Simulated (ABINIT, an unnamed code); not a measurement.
# Gd (Gadolinium): heat capacity C_V against temperature, fitted and tested on a withheld row

System: Gd (Gadolinium), 2 Gd in the cell, space group P6_3/mmc. Cell as run: a = 3.636, b = 3.636, c = 5.734 Å, angles 90.0, 90.0, 120.0°, 2 atoms.

Method: DFT PBE, scalar-relativistic, plane waves, PseudoDojo norm-conserving, 4f in core pseudopotentials (ABINIT 10.8.3). Settings shared by all rows: cutoff 22 Ha, 12×12×6 k-mesh, nonlocal form Legendre, Gaussian occupations, smearing width 0.01 Ha, 3×3×2 q-mesh, DOS mesh 14×14×8. The files freeze the 4f shell of Gd into the core, so its moment is left out. These are harmonic frequencies at zero temperature: anharmonic shifts and linewidths and thermal expansion are left out. Spin-orbit coupling is left out, which can matter for the heavy elements here. The 4f electrons are frozen in the core as for a trivalent ion, so their moments and any magnetic order are left out. Electron-phonon sums were run after this but are left out, since no second program bore their λ out within 30 %; a λ that a log prints is not taken as a result. The cutoff lies under the value recommended for these files.

Harmonic thermodynamic functions per atom, summed over the density of states scaled to three modes an atom; melting is ignored.

Computed values, one withheld:

| temperature (K) | heat capacity C_V (J/mol-atom/K) |
| --- | --- |
| 0 | 0.00 |
| 50 | 17.28 |
| 100 | 22.61 |
| 200 | 24.33 |
| 300 | ? |
| 400 | 24.79 |
| 500 | 24.84 |
| 600 | 24.87 |
| 700 | 24.89 |
| 800 | 24.90 |
| 900 | 24.91 |
| 1000 | 24.92 |

Choose a law, fit it, and give the withheld heat capacity C_V (temperature = 300 K).

**Law.** At high temperature the harmonic heat capacity approaches 3R as C_V = 3R (1 − Θ²/20T² + b/T⁴), a parabola in 1/T², with Θ the second-moment Debye temperature. Only rows above 0.85 × 3R are used. In symbols, C_V = c0 + c1 w + c2 w², w = 10⁴/T², with heat capacity C_V in J/mol-atom/K.

**Fit.** Least squares on 9 rows gives c0 = 24.9409, c1 = -2.4794 and c2 = 0.1485.

```csv
temperature (K),w,computed,fit,computed − fit
100,1,22.61,22.610,0.000
200,0.25,24.33,24.330,0.000
400,0.0625,24.79,24.787,0.003
500,0.04,24.84,24.842,-0.002
600,0.027778,24.87,24.872,-0.002
700,0.020408,24.89,24.890,0.000
800,0.015625,24.90,24.902,-0.002
900,0.012346,24.91,24.910,0.000
1000,0.01,24.92,24.916,0.004
```

The intercept, 24.94, stands against 3R = 24.94 J/(mol K). From the linear term, Θ = √(−20 × 10⁴ c1 / c0) = 141 K.

**Prediction.** At temperature = 300 K, w = 0.11111, so the law predicts 24.667 J/mol-atom/K. The computed value is 24.67 J/mol-atom/K, within one unit of its last digit of the prediction. The row lies between fitted rows, so this is an interpolation. The miss is of the size of the rounding of the printed values.

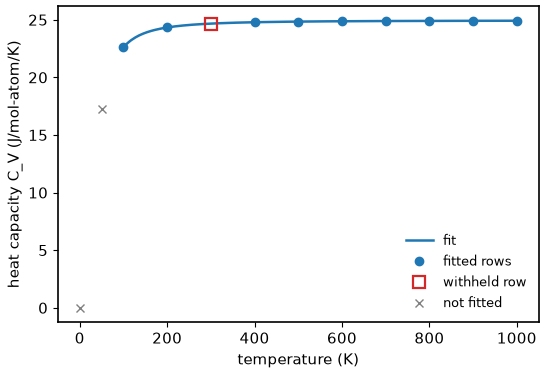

The rows, the fitted law and the withheld row.

Wall times in the study that this comes from, which may hold more runs than are used here (ABINIT, PBE, Gd, 2 atoms, k-mesh 12×12×6, cutoff 22 Ha), on shared hosts:

| run | q-mesh | hardware | wall time |
| --- | --- | --- | --- |
| single point | – | 16 MPI ranks of Arm Neoverse V1 | 14 s |
| phonons by linear response | 3×3×2 | 16 MPI ranks of Arm Neoverse V1 | 17 min |
| phonon density of states | 3×3×2 | 1 thread of Arm Neoverse V1 | 0.54 s |

Each time is that of one step. Some steps read the files of earlier runs, which need not all be listed here.

[Host names and launcher messages were left out of these logs when they were recorded.]

[Logs are printed without paths, hosts, clocks, repeated set-up lines and the standing remarks that a program may print on its own settings, such as how far it seeks lower states.]

[Hosts, paths, dates, database ids (printed as entryN), source tags and the programs' standing remarks are cut or masked in the printed files.]
